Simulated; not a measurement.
# I_N (−1) in a 72-atom cell of GaN (P6_3mc), part 2 of 2

One charge state (−1) of a substitutional impurity in GaN (P6_3mc), run in a cell of 72 host atoms with 1 N taken out and 1 I put in.

Plane-wave PAW DFT, r2SCAN; relaxation and single points of a defect supercell at fixed charge in a uniform background.

So far: The starting structure; Relaxation, r2SCAN.

## Step 3: Single point

Level of this step: plane-wave PAW DFT, r2SCAN; single point of a charged defect supercell on the structure relaxed with r2SCAN; PAW set soft_1.

The relaxed structure is kept and the sampling changed to a 2×2×2 shifted mesh. This run also reports how far each state near the gap is spread, and the spin density at the nuclei.

The sampling is now a 2×2×2 shifted mesh.

Input file qm1_M1.point/input.yaml:

```yaml
crystal:
  checkpoint: "../qm1_M1.relax.run"
  host: checkpoint
total_charge: -1
basis:
  ecutwfc: 500
  xc_grid: 2
hamiltonian:
  xc: r2scan
  pseudopotentials: { kind: paw, paw: { folder: soft_1 } }
kpoints:
  mp_grid: { grid: [2, 2, 2], shift: [0.5, 0.5, 0.5] }
magnetization:
  spin_polarized: true
  initial_magnetization: 1
  spin_locking: { lock_magnetization: hard }
scf:
  occupations: { method: fermi_dirac, width: 0.01 }
  max_iter: 60
output:
  forces: true
  eigenvalues: true
  charged_corrections:
    epsilon: [5.83, 5.83, 6.02]
    static_epsilon: [10.1, 10.1, 11.19]
    defect_position: [0.555556, 0.444444, 0.437947]
  eigenstates: { localisation: true }
  populations: true
  efg: {}
checkpoint:
  read: "../qm1_M1.relax.run"
  write: "../qm1_M1.point.run"
  compress: false
  write_wavefunctions: false
  write_every: 100000
```

Started as:

```
$ dft run input.yaml --threads 4 --pin off --max-ram 15073MiB --backend cpu --events-out ev --progress --plain --runs-dir out
```

Numbers of over 12 decimals in the logs are rounded to 6 here.

The log of the run:

```text
[...]
crystal.checkpoint: the structure is that of <dir>, a `relax` run, at its step 19: its result, under r2scan at a charge of -1 e; 72 atoms read, 0 with a starting moment; crystal.structure_sha256 for this input is
I: output.efg is read without spin–orbit coupling, which moves field gradients at and beside such atoms by some per cent and up to a factor of two; PAW files take it under magnetization.noncollinear and magnetization.spin_orbit
[...]
Crystal: 72 atoms, lattice volume = 818.845 Å³
Basis set: ecut = 500 eV, 20899 PW (Γ), exchange–correlation on 144×144×160 points (8 copies of the dense FFT grid, shifted against one another)
Bands: 403, of which v1, the nominal top of the filled ones, is band 331 counted from 1 (330 counted from 0)
Symmetry: 1 space group operations
[...]
k-points: 4 of 8 (time reversal used)
[...]
Stability of the state it starts from, as read at its close in the collinear treatment: not read, because the mixer in use, unlike msr1, does not test its closes by its own steps (another_mixer); its run was given moments
Starting moments: Σ|m| = 1 μB on 72 of 72 sites; this step starts from the density that it was given
[...]
SCF iter  11: F=-157470.482799 eV  HF=-157470.482799 eV  |F-HF|=2.39e-9  |Δ(HF+E_count)|=   5.70e-9  Δρ=8.30e-7 (↑8.30e-7 ↓7.97e-7)  dr2=1.10e-8  dr2_τ=8.12e-11  dr2_m=4.35e-10  M=1.000 μB ∫|m|=1.165 μB  ethr=9.20e-12  ⟨swp⟩=3.0  Hψ=8236  notcnv=0
SCF 1 converged in 11 iterations: F = -157470.482799 eV  dr2 = 1.10e-8
[...]
this state was not tested for a lower state beside it, because the mixer in use, unlike msr1, does not test its closes by its own steps (another_mixer; see scf.mixing.algorithm and scf.lower_state_search)
SCF converged after 11 iterations
Magnetization: 1.0000 μB (331.0000 up, 330.0000 down)
Absolute magnetization: 1.1636 μB (∫|ρ↑−ρ↓|, with the PAW one-centre terms)
[...]
Per-site moments (μB) at R_I (Å): [(0.000108262, 0.779064), (0.000107429, 0.776435), (0.0093421, 0.776435), [... 69 left out ...]
Free energy (F): -157470.482799 eV
[...]
Internal energy: -157470.482799 eV  (E = F + TS)
E sigma→0 (E₀):  -157470.482799 eV
Fermi energy:    13.127123 (↑ 13.211150, ↓ 13.069885) eV
[...]
--- Forces (eV/Å), atoms counted from 1 ---
  atom   1  Ga    -0.01209335    -0.00911754    -0.03532976
  atom   2  Ga    -0.00227334     0.00017242     0.03006163
  atom   3  N      0.05753081    -0.09535495     0.06460012
  [... 7 atoms left out ...]
  atom  11  N      0.01434797     0.03077941     0.00531954
  [... 14 atoms left out ...]
  atom  26  Ga     0.03910253     0.19013312    -0.02704435
  atom  27  N     -0.14054977    -0.05379140     0.12433857
  [... 5 atoms left out ...]
  atom  33  Ga    -0.00544602     0.01605943    -0.02829227
  atom  34  Ga     0.00325198    -0.00148637     0.00769409
  atom  35  I      0.05125791     0.01975439     0.00820170
  atom  36  N     -0.01592675     0.00192044    -0.00446690
  [... 21 atoms left out ...]
  atom  58  Ga    -0.01393496    -0.04773275     0.02455410
  atom  59  N      0.01186971     0.06457239     0.01965710
  [... 13 atoms left out ...]
  max |Σ_I F_I| component: 2.78e-3 eV/Å
--- PAW observables at the nuclei: V_zz in 10²¹ V/m², potentials from the cell's mean, atoms counted from 1 ---
  [... 4 lines on atoms farther from the defect left out ...]
  atom   3  N  V_zz =    -2.440953   η = 0.3535   by run symmetry: allowed
            electrostatic potential = -519.315124 V   contact ρ = 1413.492859 e/Å³   contact ρ_s (e/Å³): all electrons +0.075156, valence +0.086283
  [... 14 lines on atoms farther from the defect left out ...]
  atom  11  N  V_zz =    +1.874707   η = 0.9977   by run symmetry: allowed
[...]
atom  26  Ga V_zz =    -5.002292   η = 0.4833   by run symmetry: allowed
[...]
atom  27  N  V_zz =    -2.315028   η = 0.4536   by run symmetry: allowed
[...]
atom  33  Ga V_zz =   +16.481173   η = 0.0491   by run symmetry: allowed
[...]
atom  34  Ga V_zz =   +15.409286   η = 0.1824   by run symmetry: allowed
[...]
atom  35  I  V_zz =   -15.020649   η = 0.6751   by run symmetry: allowed
[...]
atom  36  N  V_zz =    +1.421102   η = 0.5588   by run symmetry: allowed
[...]
atom  58  Ga V_zz =    +6.641673   η = 0.5770   by run symmetry: allowed
[...]
atom  59  N  V_zz =    -2.245342   η = 0.6415   by run symmetry: allowed
[...]
F Makov-Payne    = n/a  (the rows are of the electrons' constant alone; dft place-levels tells what screens the charge)
[...]
--- Band table (eV; the first three rows and the last of 8) ---
[...]
[... further k-points left out ...]
--- Löwdin populations: 72 sites ---
  site symbol       q [e]    m [muB]
     0     Ga     12.1648     0.0007
     1     Ga     12.1625     0.0007
     2      N      5.8492     0.0137
  [... 7 atoms left out ...]
    10      N      5.8284    -0.0012
  [... 14 atoms left out ...]
    25     Ga     12.6151     0.0288
    26      N      5.8530     0.0141
  [... 5 atoms left out ...]
    32     Ga     12.3022     0.0016
    33     Ga     12.3199     0.0009
    34      I     16.4549    -0.0023
    35      N      5.8318     0.0011
  [... 21 atoms left out ...]
    57     Ga     12.4725     0.2888
    58      N      5.8405     0.0889
  [... 13 atoms left out ...]
  spilling = 0.001896 (of n_electrons = 661.000000)
```

Run time: 8.5 min. Hardware: 4 threads of Arm Neoverse V1, shared host; peak memory 8.2 GiB.

Under r2SCAN at a 2×2×2 shifted mesh the largest force component on this structure is 0.23 eV/Å, so it isn't at rest in these settings.

From eigenstates.tsv, first k-point; energies on the run's zero. The participation number counts the atoms that a state is spread over, of 72; bands count from 0.

```csv
spin,band,energy (eV),occupation,participation,largest share on,share
down,324,9.360,1.00,40.7,N27,0.06
down,325,9.398,1.00,41.5,I35,0.04
down,326,9.551,1.00,28.4,N3,0.09
down,327,9.614,1.00,34.6,N3,0.10
down,328,9.784,1.00,16.0,N27,0.18
down,329,12.775,1.00,11.2,Ga26,0.23
down,330,13.687,0.00,35.4,Ga58,0.11
down,331,14.332,0.00,38.8,Ga58,0.10
down,332,14.479,0.00,48.2,Ga34,0.07
down,333,14.592,0.00,57.5,I35,0.04
down,334,14.748,0.00,50.6,Ga34,0.05
up,325,9.376,1.00,41.6,I35,0.04
up,326,9.521,1.00,27.3,N3,0.10
up,327,9.594,1.00,36.9,N3,0.09
up,328,9.759,1.00,15.6,N27,0.19
up,329,12.644,1.00,13.2,Ga26,0.21
up,330,12.888,1.00,13.4,Ga58,0.21
up,331,14.076,0.00,64.3,Ga58,0.03
up,332,14.454,0.00,51.1,Ga34,0.07
up,333,14.557,0.00,58.6,I35,0.04
up,334,14.730,0.00,49.9,Ga34,0.05
up,335,14.837,0.00,57.7,N60,0.03
```

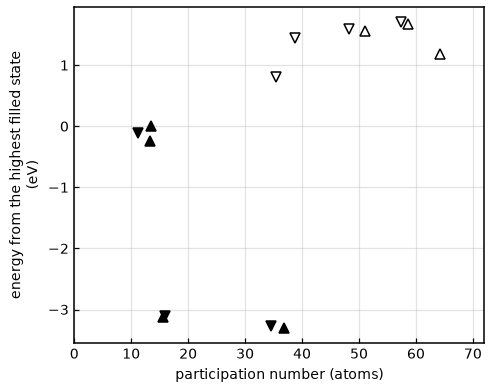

States next to the filling edge at the first k-point: energy against spread. Filled marks are occupied, open marks empty; triangles up and down are the spins.

Under r2SCAN at the first k-point of a 2×2×2 shifted mesh, the highest filled state is spin up, spread over 13 of 72 atoms, and the lowest empty one, 0.80 eV above it, is spin down, spread over 35 of 72 atoms.

Löwdin populations of the atoms near the centre, and their excess over far atoms of the same element, which can also hold differences between inequivalent host sites (the log counts sites from 0):

```csv
atom,distance from the centre (Å),electrons,excess
I35,0.17,16.455,-
Ga34,2.37,12.320,0.146
Ga33,2.46,12.302,0.129
Ga58,2.68,12.473,0.299
Ga26,2.81,12.615,0.442
N3,3.22,5.849,0.017
N11,3.23,5.828,-0.004
N59,3.24,5.840,0.008
```

The largest moments in the atoms' spheres: N59 0.07, N67 0.07, Ga58 0.06, N19 0.05, N64 0.05, N16 0.03 μB.

Contact couplings A = (2/3) μ0 ge μB gN μN ρs / (2S h), for each element's most abundant magnetic isotope:

```
atom  isotope  distance from the centre (Å)  contact spin density (e/Å³)  A (MHz)
Ga58     69Ga                          2.68                         9.73   1551.9
Ga13     69Ga                          4.57                        0.890    141.9
Ga37     69Ga                          3.27                        0.832    132.6
Ga26     69Ga                          2.81                        0.772    123.1
 Ga5     69Ga                          4.59                        0.695    110.9
Ga57     69Ga                          3.76                        0.628    100.1
Ga66     69Ga                          3.75                        0.555     88.5
Ga65     69Ga                          3.75                        0.545     86.8
 N67      14N                          3.29                         1.30     62.0
 N59      14N                          3.24                         1.12     53.8
```

From the caveats of place-levels on the r2SCAN run of this state at a 2×2×2 shifted mesh, each cut to its opening words:

- charge −1 (1 μB): it parts from the run at its places by a charge that spreads by about 1.7 Å along one vector (1.4 Å or more is wide), by its potential at epsilon [5.83, 5.83, [...]
- charge −1 (1 μB): a band-filling correction moves a carrier to the host's band edge, which changes its energy by -0.892 eV
- charge −1 (1 μB): its alignment with the host at atomic sites is doubtful: the mean over the far sites moves by +0.1016 eV from their farther parts to their nearer, more than [...]
- charge −1 (1 μB): flagged: stability check not made

## Step 4: Summary of results

- charge: −1
- total moment: 1.00 μB, locked in the input
- energy gained in the first finished relaxation of this state as set up: 18.24 eV, from the randomly displaced start
- largest displacement from the ideal sites: 0.87 Å
- neighbours of I35: Ga 2.50, Ga 2.53, Ga 2.63, Ga 2.69, N 3.10, N 3.13 Å
- move of I35 off its site: 0.17 Å
- highest filled state at the first k-point: spin up, spread over 13 of 72 atoms
- lowest empty state at the first k-point: 0.80 eV above it, spin down, spread over 35 of 72 atoms

**Reading.** At charge −1 the cell relaxes by 18.24 eV from its start (a figure that depends in part on that start) in its first finished relaxation; after the last one (r2SCAN) atoms stand up to 0.87 Å from the ideal sites; at the first k-point the highest filled state is spread over 13 of 72 atoms and the lowest empty one lies 0.80 eV above it. place-levels (r2SCAN) holds charge −1 at 1 μB, and puts (0/−1) at 2.87 eV (with band filling) (no change of the lowest state) above the valence top, with a gap of 2.35 eV. The energy fell by 18.244 eV from the randomly displaced start; against the sites as typed, Ga26 ends farthest off, by 0.87 Å, once the mean shift is taken out. Against a neutral run at the same places, place-levels reads the difference in charge as wide (1.72 Å where it is widest against the cell, wide from 1.43 Å); the carrier so read can be that of either run. Under r2SCAN at a 2×2×2 shifted mesh, the place-levels run that reads this state adds a band-filling term of -0.89 eV, which it does where it finds carriers beyond a band edge of the host. Under r2SCAN the spin or a carrier reads as spread out; as far as it is, those hyperfine couplings shrink as the cell grows and aren't those of a centre alone. Limits: r2SCAN makes the gap too small and tends to spread out bound carriers; spin–orbit coupling, which can matter with heavy atoms, is left out; force components of up to 0.23 eV/Å remain in a run at the final settings.

[Logs are printed without paths, hosts, clocks, repeated set-up lines and the standing remarks that a program may print on its own settings, such as how far it seeks lower states.]

[Hosts, paths, dates, database ids (printed as entryN), source tags and the programs' standing remarks are cut or masked in the printed files.]

[A defect's name tells the site on which it was built; relaxed atoms can leave that site.]

[For some hosts the program warned that the k-mesh of the response run may be too coarse for force constants and the static dielectric constant; such warnings are not shown here.]
